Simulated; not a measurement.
# Collinear magnetic orders of Ni3Sn2S2

Does Ni3Sn2S2 prefer parallel or opposed moments?

Calculated with an electronic-structure code; PBE; plane-wave spin-polarised DFT, collinear, PAW, self-consistent single point; PAW set soft_1.

## 1. Starting point

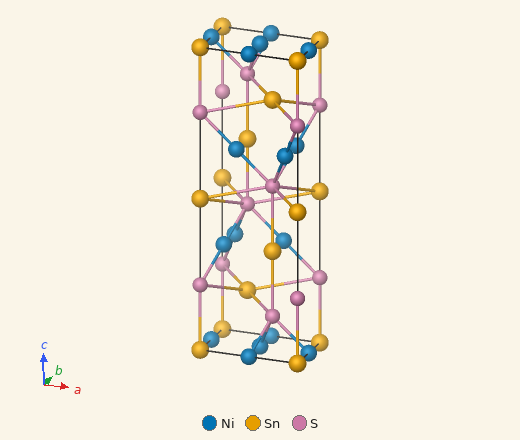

The starting structure, seen slightly off an axis (nickel blue, tin orange, sulfur pink). This picture shows the conventional cell, with its axes. Bonds to atoms that aren't drawn are left out. Some periodic images of atoms are drawn too.

## 2. Start 1: ferro +++

The density is converged from the given moments; the state reached depends on that start.

All moments start parallel, the simplest order.

Contents of input.yaml:

```yaml
crystal:
  lattice:
    - [2.72972395, 1.5760068573, 4.3895359142]
    - [-2.72972395, 1.5760068573, 4.3895359142]
    - [0.0, -3.1520137147, 4.3895359142]
  atoms:
    - { symbol: Ni, position: [0.0, 0.5, 0.5], spin: 1.0 }
    - { symbol: Ni, position: [0.5, 0.0, 0.5], spin: 1.0 }
    - { symbol: Ni, position: [0.5, 0.5, 0.0], spin: 1.0 }
    - { symbol: Sn, position: [0.5, 0.5, 0.5] }
    - { symbol: Sn, position: [0.0, 0.0, 0.0] }
    - { symbol: S, position: [0.215, 0.215, 0.215] }
    - { symbol: S, position: [0.785, 0.785, 0.785] }
magnetization:
  spin_polarized: true
kpoints:
  mp_grid: { grid: [8, 8, 8] }
hamiltonian:
  xc: pbe
  pseudopotentials: { kind: paw, paw: { folder: soft_1 } }
scf:
  occupations: { method: fermi_dirac, width: 0.05 }
  lower_state_search: "off"
checkpoint:
  write: ground.run
  compress: false
  write_wavefunctions: false
  write_every: 100000
output:
  write_density: true
  write_potential: true
  elf: true
  volumetric_format: npy
```

The run is started by

```console
$ dft run input.yaml --threads 4 --pin off --max-ram 15360MiB --backend cpu --events-out ev --progress --plain --runs-dir out
```

Numbers of over 12 decimals in the logs are rounded to 6 here.

Log:

```text
Engine: dft, aarch64-unknown-linux-gnu
Pseudopotentials: kind: paw
Pseudopotential: Ni, paw, valence charge 18, recommended cutoff 420 eV (normal), soft_1/Ni.paw
Pseudopotential: Sn, paw, valence charge 14, recommended cutoff 420 eV (normal), soft_1/Sn.paw
Pseudopotential: S, paw, valence charge 6, recommended cutoff 420 eV (normal), soft_1/S.paw
Functional definition: PBE
  parameter kappa = 0.804
  parameter beta = 0.066725
  exchange = pbe_x(kappa = kappa, mu = beta*pi^2/3)
  correlation = pbe_c(beta = beta)
Crystal: 7 atoms, lattice volume = 113.304 Å³
Basis set: ecut = 420 eV, 2193 PW (Γ)
Bands: 59, of which v1, the nominal top of the filled ones, is band 47 counted from 1 (46 counted from 0)
Symmetry: 12 space group operations
Space group: R-3m (ITA 166), of the structure as read, at distance tolerance 4.8e-5 Å
Magnetic group: BNS 166.97 (UNI 1327), of the structure as read, at distance tolerance 4.8e-5 Å
k-points: 65 of 512
Non-local potential: Ni, projectors of the file, l = 0: 3, l = 1: 2, l = 2: 3, l = 3: 1
Non-local potential: Sn, projectors of the file, l = 0: 2, l = 1: 2, l = 2: 2, l = 3: 1
Non-local potential: S, projectors of the file, l = 0: 2, l = 1: 2, l = 2: 1
PAW form: soft (Blöchl's): semilocal exchange-correlation on the pseudo side does not see the compensation charge
PAW one-centre angular grid: Ni, 590 points (default); XC on 64 Gauss nodes
PAW one-centre angular grid: Sn, 590 points (default); XC on 64 Gauss nodes
PAW one-centre angular grid: S, 110 points (default); XC on 64 Gauss nodes
Initial density: superposition of atomic densities (chi_scale 0.1, normalization cell, long waves kept (reshape's long-wave potential 0.01 eV rms))
Starting moments: Σ|m| = 3 μB on 3 of 7 sites
Initial wavefunctions: pseudopotential atomic-orbital guess
Functional: x = pbe(κ = 0.804, μ = 0.219515), c = pbe(β = 0.066725)
SCF iter   1: F=—  HF=-31383.306306 eV  |F-HF|=—  |Δ(HF+E_count)|=         —  Δρ=1.83e-1 (↑5.59e-2 ↓1.83e-1)  dr2=6.03e1  dr2_m=4.49e0  M=0.329 μB ∫|m|=0.446 μB  β_m=0.30  ethr=3.10e-3  ⟨swp⟩=7.7  Hψ=32855  notcnv=0  defer=79
preconditioner: auto → Kerker (q_TF=auto, 2.645 Å⁻¹)  [metal: Δε(μ)=0.028 eV  Ē_g=14.063 eV  σ=0.050 eV  W_gap=0.14  n_scr=26 (ndim 8)  ℏωp=29.2 eV  f_vac=0.000  D(μ)=2.33/eV (n_scr^D=14)]
spin=Collinear: Kerker preconditioning applied to the charge; magnetization (m = ρ↑ − ρ↓) channel mixes plain (no charge-response kernel on spin).
SCF iter   2: F=—  HF=-31376.314023 eV  |F-HF|=—  |Δ(HF+E_count)|=    6.99e0  Δρ=6.00e-2 (↑6.00e-2 ↓3.20e-2)  dr2=4.34e0  dr2_m=1.38e0  M=0.615 μB ∫|m|=0.809 μB  β_m=0.30  ethr=3.10e-3  ⟨swp⟩=4.2  Hψ=18035  notcnv=0  defer=577
SCF iter   3: F=—  HF=-31375.406120 eV  |F-HF|=—  |Δ(HF+E_count)|=   9.08e-1  Δρ=4.39e-2 (↑2.61e-2 ↓4.39e-2)  dr2=4.61e0  dr2_m=9.79e-1  M=0.460 μB ∫|m|=0.627 μB  β_m=0.30  ethr=3.10e-3  ⟨swp⟩=2.1  Hψ=11963  notcnv=0  defer=566
SCF iter   4: F=—  HF=-31374.919188 eV  |F-HF|=—  |Δ(HF+E_count)|=   4.87e-1  Δρ=5.48e-2 (↑5.48e-2 ↓2.84e-2)  dr2=6.06e0  dr2_m=2.04e-1  M=0.699 μB ∫|m|=0.905 μB  β_m=0.30  ethr=3.10e-3  ⟨swp⟩=3.0  Hψ=12944  notcnv=0  defer=594
SCF iter   5: F=—  HF=-31374.470794 eV  |F-HF|=—  |Δ(HF+E_count)|=   4.48e-1  Δρ=1.93e-2 (↑1.59e-2 ↓1.93e-2)  dr2=1.67e-1  dr2_m=3.09e-1  M=0.479 μB ∫|m|=0.642 μB  β_m=0.30  ethr=3.10e-3  ⟨swp⟩=2.2  Hψ=9821  notcnv=0  defer=573
SCF iter   6: F=—  HF=-31374.451844 eV  |F-HF|=—  |Δ(HF+E_count)|=   1.90e-2  Δρ=2.15e-2 (↑2.15e-2 ↓3.67e-3)  dr2=5.15e-1  dr2_m=1.39e-1  M=0.506 μB ∫|m|=0.658 μB  β_m=0.30  ethr=1.78e-4  ⟨swp⟩=3.0  Hψ=15324  notcnv=0  defer=579
SCF iter   7: F=—  HF=-31374.409453 eV  |F-HF|=—  |Δ(HF+E_count)|=   4.24e-2  Δρ=1.36e-2 (↑9.28e-3 ↓1.36e-2)  dr2=1.41e-2  dr2_m=1.33e-1  M=0.410 μB ∫|m|=0.544 μB  β_m=0.30  ethr=1.78e-4  ⟨swp⟩=2.0  Hψ=10931  notcnv=0  defer=596
SCF iter   8: F=—  HF=-31374.442512 eV  |F-HF|=—  |Δ(HF+E_count)|=   3.31e-2  Δρ=9.67e-3 (↑9.67e-3 ↓8.93e-3)  dr2=5.17e-3  dr2_m=8.93e-2  M=0.375 μB ∫|m|=0.494 μB  β_m=0.30  ethr=1.50e-5  ⟨swp⟩=2.3  Hψ=14340  notcnv=0  defer=596
Mixer restart at iter 8: flushing history
spin-set hold released at iteration 8 (site moments contracting): the magnetisation degrees of freedom join the quasi-Newton model from the next iteration; the mixer history was flushed
SCF iter   9: F=—  HF=-31374.448217 eV  |F-HF|=—  |Δ(HF+E_count)|=   5.71e-3  Δρ=1.07e-2 (↑5.62e-3 ↓1.07e-2)  dr2=1.67e-2  dr2_m=6.81e-2  M=0.328 μB ∫|m|=0.435 μB  β_m=0.65  ethr=5.51e-6  ⟨swp⟩=2.3  Hψ=13406  notcnv=0  defer=596
[...]
SCF iter  11: F=—  HF=-31374.463696 eV  |F-HF|=—  |Δ(HF+E_count)|=   5.13e-3  Δρ=3.63e-3 (↑3.63e-3 ↓9.01e-4)  dr2=1.42e-2  dr2_m=2.28e-3  M=0.116 μB ∫|m|=0.149 μB  β_m=0.91  ethr=5.51e-6  ⟨swp⟩=2.0  Hψ=11743  notcnv=0  defer=596
SCF iter  12: F=—  HF=-31374.464789 eV  |F-HF|=—  |Δ(HF+E_count)|=   1.09e-3  Δρ=1.62e-3 (↑1.62e-3 ↓1.45e-3)  dr2=7.44e-3  dr2_m=2.05e-5  M=0.016 μB ∫|m|=0.020 μB  β_m=0.80  ethr=5.51e-6  ⟨swp⟩=2.0  Hψ=9720  notcnv=0  defer=596
SCF iter  13: F=—  HF=-31374.463915 eV  |F-HF|=—  |Δ(HF+E_count)|=   8.74e-4  Δρ=3.67e-4 (↑3.67e-4 ↓2.92e-4)  dr2=3.24e-4  dr2_m=8.00e-6  M=0.007 μB ∫|m|=0.009 μB  β_m=0.90  ethr=5.51e-6  ⟨swp⟩=2.0  Hψ=9894  notcnv=0  defer=596
SCF iter  14: F=—  HF=-31374.463911 eV  |F-HF|=—  |Δ(HF+E_count)|=   4.25e-6  Δρ=2.03e-4 (↑7.97e-5 ↓2.03e-4)  dr2=6.03e-5  dr2_m=7.24e-6  M=0.008 μB ∫|m|=0.010 μB  β_m=0.95  ethr=3.45e-7  ⟨swp⟩=1.7  Hψ=8179  notcnv=0  defer=596
SCF iter  15: F=—  HF=-31374.463910 eV  |F-HF|=—  |Δ(HF+E_count)|=   6.50e-7  Δρ=2.25e-5 (↑1.03e-5 ↓2.25e-5)  dr2=6.20e-7  dr2_m=7.51e-8  M=0.001 μB ∫|m|=0.001 μB  β_m=0.88  ethr=6.41e-8  ⟨swp⟩=2.0  Hψ=9209  notcnv=0  defer=596
iter 16 did not close the SCF: its close was put off for a magnetic moment that had not settled (scf_convergence_deferred on its scf_iter line)
SCF iter  16: F=-31374.463910 eV  HF=-31374.463910 eV  |F-HF|=3.71e-8  |Δ(HF+E_count)|=   1.21e-7  Δρ=6.30e-6 (↑6.30e-6 ↓2.52e-6)  dr2=3.85e-8  dr2_m=9.76e-9  M=-0.000 μB ∫|m|=0.000 μB  β_m=0.94  ethr=1.06e-10  ⟨swp⟩=10.4  Hψ=37928  notcnv=0
iter 17 did not close the SCF: its close was put off for a magnetic moment that had not settled (scf_convergence_deferred on its scf_iter line)
SCF iter  17: F=-31374.463910 eV  HF=-31374.463910 eV  |F-HF|=6.61e-9  |Δ(HF+E_count)|=   3.65e-9  Δρ=2.29e-6 (↑2.29e-6 ↓9.98e-7)  dr2=7.26e-9  dr2_m=6.57e-10  M=0.000 μB ∫|m|=0.000 μB  β_m=0.93  ethr=4.10e-11  ⟨swp⟩=1.6  Hψ=20658  notcnv=0
SCF iter  18: F=-31374.463910 eV  HF=-31374.463910 eV  |F-HF|=8.08e-10  |Δ(HF+E_count)|=  2.95e-10  Δρ=7.68e-7 (↑7.68e-7 ↓3.68e-7)  dr2=1.03e-9  dr2_m=4.98e-11  M=0.000 μB ∫|m|=0.000 μB  ethr=7.72e-12  ⟨swp⟩=1.5  Hψ=18094  notcnv=0
WARN: the starting moments were not kept: the SCF closed with an absolute magnetisation of 1.5e-5 μB, where they sum to 3 μB in size (3 sites). That is at most 0.1 of that sum. Measured as dr2_m measures the in/out step, that magnetisation stands 1.3e-10 eV from none, at or under the dr2_threshold of 1.0e-7 eV: it is no larger than a step whose dr2_m would equal this threshold. The system may hold no moment; this SCF [...]
SCF 1 converged in 18 iterations: F = -31374.463910 eV  dr2 = 1.03e-9
  greatest PAW one-centre occupation: 1.001 electrons in one spin orbital (limit 2), on the Ni atom at site 2 (counted from 0), in its partial waves of l = 1
SCF converged after 18 iterations
Magnetization: 0.0000 μB (47.0000 up, 47.0000 down)
Absolute magnetization: 0.0000 μB (∫|ρ↑−ρ↓|, with the PAW one-centre terms)
Spin contamination: 0.0000 ħ² per cell (⟨S²⟩ above its minimum at these occupations)
Per-site moments (μB) at R_I (Å): [(3.7392206058433753e-6, 0.914230), (3.7392206053760117e-6, 0.914230), (3.739220605582534e-6, 0.914230), (8.967462574053846e-8, 1.114575), (6.353976731212946e-8, 1.126011), (5.914037740992058e-7, 0.914230), (5.914037740930418e-7, 0.914230)]
Free energy (F): -31374.463910 eV
Harris-Foulkes:  -31374.463910 eV  (|F-HF|=8.08e-10)
Internal energy: -31374.428451 eV  (E = F + TS)
E sigma→0 (E₀):  -31374.446181 eV
Entropy (-TS):   -0.035458 eV (-5.065 meV/atom)
Fermi energy:    13.247154 eV
--- Per-component energies (eV) ---
  E_band       = -1154.003121
  E_kinetic    = 1574.151481
  E_local      = -14129.926308  (includes V_loc(G=0)·N_el)
  E_nonlocal   = 8.484554
  E_hartree    = 7317.150398
  E_xc         = -769.614095
  E_vxc        = -764.974559  (∫ρ·V_xc dr)
  E_paw        = -14933.244754  (= ΣΔE_a)
  E_vpaw       = -2476.047544  (= ΣTr[D̂ρ^β])
  E_aug_tail   = 0.003360  (compensation charges beyond the density's cutoff)
  E_ewald      = -10441.433089
  E_smearing   = -0.035458  (= −TS)
  E_closure    = -0.000000  (closes the sum)
  Σ components = -31374.463910   (vs F -31374.463910, Δ=0.00e0)
--- Band table (eV; the first three rows and the last of 130) ---
  k-point 0 ↑: bands = [... 43 lower, 11.8878, 11.8878, 12.5543, 12.8245, 12.8763, 12.8763, 13.3649, 16.4223, ... 8 higher]
  k-point 1 ↑: bands = [... 43 lower, 11.9284, 11.9513, 12.6145, 12.8478, 12.9419, 13.2738, 13.4834, 16.0391, ... 8 higher]
  k-point 2 ↑: bands = [... 43 lower, 11.9436, 12.0701, 12.7929, 12.8177, 13.1885, 13.6704, 14.3614, 15.4980, ... 8 higher]
  k-point 64 ↓: bands = [... 43 lower, 12.5535, 12.8627, 12.8627, 13.0285, 13.0285, 14.0890, 15.9163, 16.3397, ... 8 higher]
```

Elapsed: 29 s, on 4 threads of Arm Neoverse V1, shared host; peak memory 0.83 GiB; 1.9 min of CPU time.

The column dr2 measures how far the density is from self-consistency, as an energy; F and HF (Harris–Foulkes) agree once it is small.

The site moment vanishes on all atoms.

The run ends non-magnetic by the rule used here (no moment over 0.15 μB; the largest is 0.000).

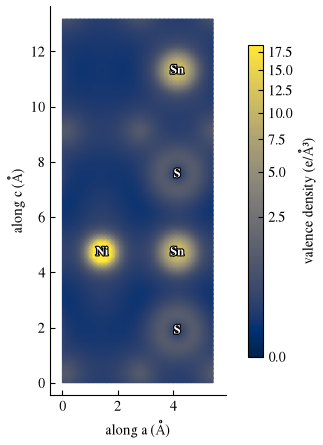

Valence density in the ac plane of the conventional cell at fractional y = 0.000, with atoms of Ni and Sn and S within 0.2 Å of it. It is the smooth field of the valence electrons, not physical close to the nuclei. The map starts off the cell's origin, so that atoms lie inside it. The colour scale is stretched toward low values.

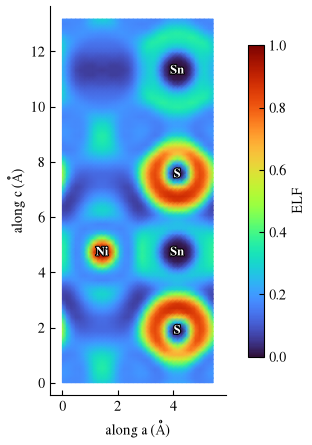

ELF in the ac plane of the conventional cell at fractional y = 0.000, with atoms of Ni and Sn and S within 0.2 Å of it. It is the smooth field of the valence electrons, not physical close to the nuclei. The map starts off the cell's origin, so that atoms lie inside it.

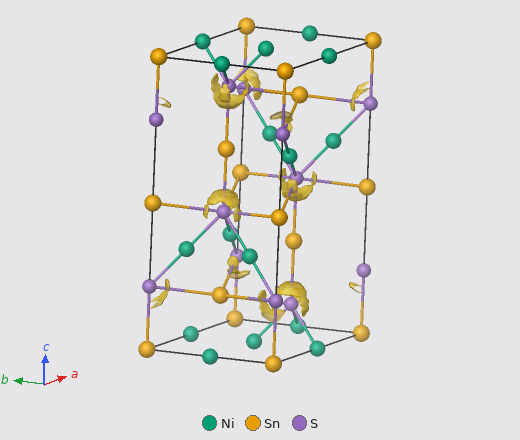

Surface of ELF = 0.85. Bonds to atoms that aren't drawn are left out.

## 3. Run 2 (antiferro q=(0,0,1/2) +−+−+−)

Wavevectors q are in fractions of the reciprocal vectors of the first cell as typed.

Now an order with opposed moments, at the same cutoff and smearing.

This order needs a doubled cell of 14 atoms.

input.yaml, the sections that differ from step 2:

```yaml
crystal:
  lattice:
    - [2.72972395, 1.5760068573, 4.3895359142]
    - [-2.72972395, 1.5760068573, 4.3895359142]
    - [0.0, -6.3040274294, 8.7790718284]
  atoms:
    - { symbol: Ni, position: [0.0, 0.5, 0.25], spin: 1.0 }
    - { symbol: Ni, position: [0.0, 0.5, 0.75], spin: -1.0 }
    - { symbol: Ni, position: [0.5, 0.0, 0.25], spin: 1.0 }
    - { symbol: Ni, position: [0.5, 0.0, 0.75], spin: -1.0 }
    - { symbol: Ni, position: [0.5, 0.5, 0.0], spin: 1.0 }
    - { symbol: Ni, position: [0.5, 0.5, 0.5], spin: -1.0 }
    - { symbol: Sn, position: [0.5, 0.5, 0.25] }
    - { symbol: Sn, position: [0.5, 0.5, 0.75] }
    - { symbol: Sn, position: [0.0, 0.0, 0.0] }
    - { symbol: Sn, position: [0.0, 0.0, 0.5] }
    - { symbol: S, position: [0.215, 0.215, 0.1075] }
    - { symbol: S, position: [0.215, 0.215, 0.6075] }
    - { symbol: S, position: [0.785, 0.785, 0.3925] }
    - { symbol: S, position: [0.785, 0.785, 0.8925] }
kpoints:
  mp_grid: { grid: [8, 8, 4] }
# magnetization, hamiltonian, scf, checkpoint: as in step 2
# output: removed
```

Log:

```text
[...]
Crystal: 14 atoms, lattice volume = 226.609 Å³
Basis set: ecut = 420 eV, 4417 PW (Γ)
Bands: 117, of which v1, the nominal top of the filled ones, is band 94 counted from 1 (93 counted from 0)
Symmetry: 2 space group operations
[...]
k-points: 78 of 256 (time reversal used)
[...]
Starting moments: Σ|m| = 6 μB on 6 of 14 sites
Starting magnetic order: antiferromagnet; a translation exchanges its spin sublattices: spin-degenerate at every k-point
[...]
the translation (0, 0, 0.5) carries every atom to within crystal.symmetry.tolerance of an atom of its element with the starting moment reversed, but both spin channels are solved: the dense FFT box has an odd point count along it
SCF iter   1: F=—  HF=-62766.616014 eV  |F-HF|=—  |Δ(HF+E_count)|=         —  Δρ=1.35e-1 (↑1.35e-1 ↓1.35e-1)  dr2=1.21e2  dr2_m=9.05e0  M=0.000 μB ∫|m|=0.837 μB  β_m=0.30  ethr=3.10e-3  ⟨swp⟩=6.3  Hψ=73942  notcnv=0  defer=886
[...]
SCF iter  24: F=-62748.927820 eV  HF=-62748.927820 eV  |F-HF|=5.28e-9  |Δ(HF+E_count)|=   2.99e-9  Δρ=8.34e-7 (↑8.34e-7 ↓8.30e-7)  dr2=5.42e-9  dr2_m=1.33e-11  M=0.000 μB ∫|m|=0.000 μB  ethr=1.50e-11  ⟨swp⟩=1.0  Hψ=38938  notcnv=0
[...]
SCF 1 converged in 24 iterations: F = -62748.927820 eV  dr2 = 5.42e-9
[...]
SCF converged after 24 iterations
an eigenvalue changed by more than its tolerance at an iteration that met the thresholds in force, so the SCF went on 1 time: the last check found none over its tolerance
Magnetization: 0.0000 μB (94.0000 up, 94.0000 down)
Absolute magnetization: 0.0000 μB (∫|ρ↑−ρ↓|, with the PAW one-centre terms)
[...]
Per-site moments (μB) at R_I (Å): [(1.551891554072548e-6, 0.914230), (-3.850437728580759e-7, 0.914230), (1.5518915541103006e-6, 0.914230), (-3.8504377287330747e-7, 0.914230), (3.731194773293477e-7, 0.914230), (4.6735150471658253e-7, 0.914230), (-5.08956462739853e-9, 1.114575), (6.004778128151796e-8, 1.114575), (8.932168211540797e-9, 1.126011), (2.5011263350580742e-8, 1.126011), (5.3378229026626626e-8, 0.914230), (1.001598074245694e-7, 0.914230), (1.1585380805224369e-7, 0.914230), (3.758930328694548e-8, 0.914230)]
Free energy (F): -62748.927820 eV
[...]
Internal energy: -62748.856903 eV  (E = F + TS)
E sigma→0 (E₀):  -62748.892361 eV
Entropy (-TS):   -0.070917 eV (-5.065 meV/atom)
Fermi energy:    13.247147 eV
[...]
```

Wall time 4.7 min (4 threads); peak memory 2.7 GiB; 19 min of CPU time.

The site moment vanishes on all atoms.

The run ends non-magnetic by the rule used here (no moment over 0.15 μB; the largest is 0.000).

## 4. Run 3 (antiferro q=(0,1/2,1/2) +−+−+−)

The density is converged from the given moments; the state reached depends on that start.

The cell is doubled to 14 atoms to hold this order.

This run holds the same structure in another cell (b 5.404 → 10.808 Å, c 10.808 → 9.328 Å, α 60.7 → 30.3°, β 60.7 → 55.4°).

input.yaml, the sections that differ from step 3:

```yaml
crystal:
  lattice:
    - [2.72972395, 1.5760068573, 4.3895359142]
    - [-5.4594479, 3.1520137146, 8.7790718284]
    - [-2.72972395, -1.5760068574, 8.7790718284]
  atoms:
    - { symbol: Ni, position: [0.0, 0.0, 0.5], spin: 1.0 }
    - { symbol: Ni, position: [0.0, 0.5, 0.5], spin: -1.0 }
    - { symbol: Ni, position: [0.5, 0.75, 0.5], spin: 1.0 }
    - { symbol: Ni, position: [0.5, 0.25, 0.5], spin: -1.0 }
    - { symbol: Ni, position: [0.5, 0.25, 0.0], spin: 1.0 }
    - { symbol: Ni, position: [0.5, 0.75, 0.0], spin: -1.0 }
    - { symbol: Sn, position: [0.5, 0.0, 0.5] }
    - { symbol: Sn, position: [0.5, 0.5, 0.5] }
    - { symbol: Sn, position: [0.0, 0.0, 0.0] }
    - { symbol: Sn, position: [0.0, 0.5, 0.0] }
    - { symbol: S, position: [0.215, 0.0, 0.215] }
    - { symbol: S, position: [0.215, 0.5, 0.215] }
    - { symbol: S, position: [0.785, 0.0, 0.785] }
    - { symbol: S, position: [0.785, 0.5, 0.785] }
kpoints:
  mp_grid: { grid: [8, 4, 8] }
# magnetization, hamiltonian, scf, checkpoint: as in step 3
```

Log:

```text
[...]
Free energy (F): -62748.927811 eV
[...]
Internal energy: -62748.856894 eV  (E = F + TS)
E sigma→0 (E₀):  -62748.892352 eV
Entropy (-TS):   -0.070917 eV (-5.065 meV/atom)
Fermi energy:    13.247143 eV
[...]
[key lines of the parts left out:]
SCF converged after 21 iterations
Magnetization: 0.0000 μB (94.0000 up, 94.0000 down)
```

Wall time 2.3 min (4 threads); peak memory 2.5 GiB.

The site moment vanishes on all atoms.

The run ends non-magnetic by the rule used here (no moment over 0.15 μB; the largest is 0.000).

## 5. Run 4 (antiferro q=(0,1/2,1/2) +−+−−+)

This order needs a doubled cell of 14 atoms.

Changes to input.yaml since step 4:

```diff
@@ -10,4 +10,4 @@
     - { symbol: Ni, position: [0.5, 0.25, 0.5], spin: -1.0 }
-    - { symbol: Ni, position: [0.5, 0.25, 0.0], spin: 1.0 }
-    - { symbol: Ni, position: [0.5, 0.75, 0.0], spin: -1.0 }
+    - { symbol: Ni, position: [0.5, 0.25, 0.0], spin: -1.0 }
+    - { symbol: Ni, position: [0.5, 0.75, 0.0], spin: 1.0 }
     - { symbol: Sn, position: [0.5, 0.0, 0.5] }
```

Log:

```text
[...]
Crystal: 14 atoms, lattice volume = 226.609 Å³
Basis set: ecut = 420 eV, 4419 PW (Γ), FFT grids on a1, a2−a3, −a1+a3
Bands: 117, of which v1, the nominal top of the filled ones, is band 94 counted from 1 (93 counted from 0)
[... 1 set-up line left out ...]
[...]
k-points: 86 of 256 (time reversal used)
[...]
Free energy (F): -62748.927811 eV
[...]
Internal energy: -62748.856894 eV  (E = F + TS)
E sigma→0 (E₀):  -62748.892352 eV
Entropy (-TS):   -0.070917 eV (-5.066 meV/atom)
Fermi energy:    13.247151 eV
[...]
[key lines of the parts left out:]
SCF converged after 20 iterations
Magnetization: 0.0000 μB (94.0000 up, 94.0000 down)
```

It took 2 min on 4 threads; peak memory 2.5 GiB; 7.9 min of CPU time.

The run ends non-magnetic by the rule used here (no moment over 0.15 μB; the largest is 0.000).

## 6. What came out

- lowest state found: non-magnetic
- starts that kept a moment: 0 of 4

In words: None of the 4 starts keeps a moment, so these runs find no magnetism at this level; orders in larger cells may still exist. The runs' energies spread over under 0.001 meV an atom.

To bear in mind: Only free energies at a smearing of 0.05 eV are compared; with states at the Fermi level the differences shift at zero width. Only the starts of this study were tried, which is no proof of the ground state: further patterns and wavevectors are not in the ranking. The cell is a database entry; whether it is the phase that this substance takes at low temperature was not checked, so the results belong to this structure alone. The program's own search for lower states was off in the run that this rests on. This state has no gap, for one spin at least. Whether the real crystal is a metal was not checked: correlation or a distortion that this level or cell lacks can open a gap in such compounds.

[Logs and program files are shortened in this print: banners, set-up blocks, solver, clock and traceback lines can be left out without a mark of their own.]

[Logs are printed without paths, hosts, clocks, repeated set-up lines and the standing remarks that a program may print on its own settings, such as how far it seeks lower states.]

[Hosts, paths, dates, database ids (printed as entryN), source tags and the programs' standing remarks are cut or masked in the printed files.]

[Where a cell is said to come from a database of computed structures, the database is the Materials Project.]
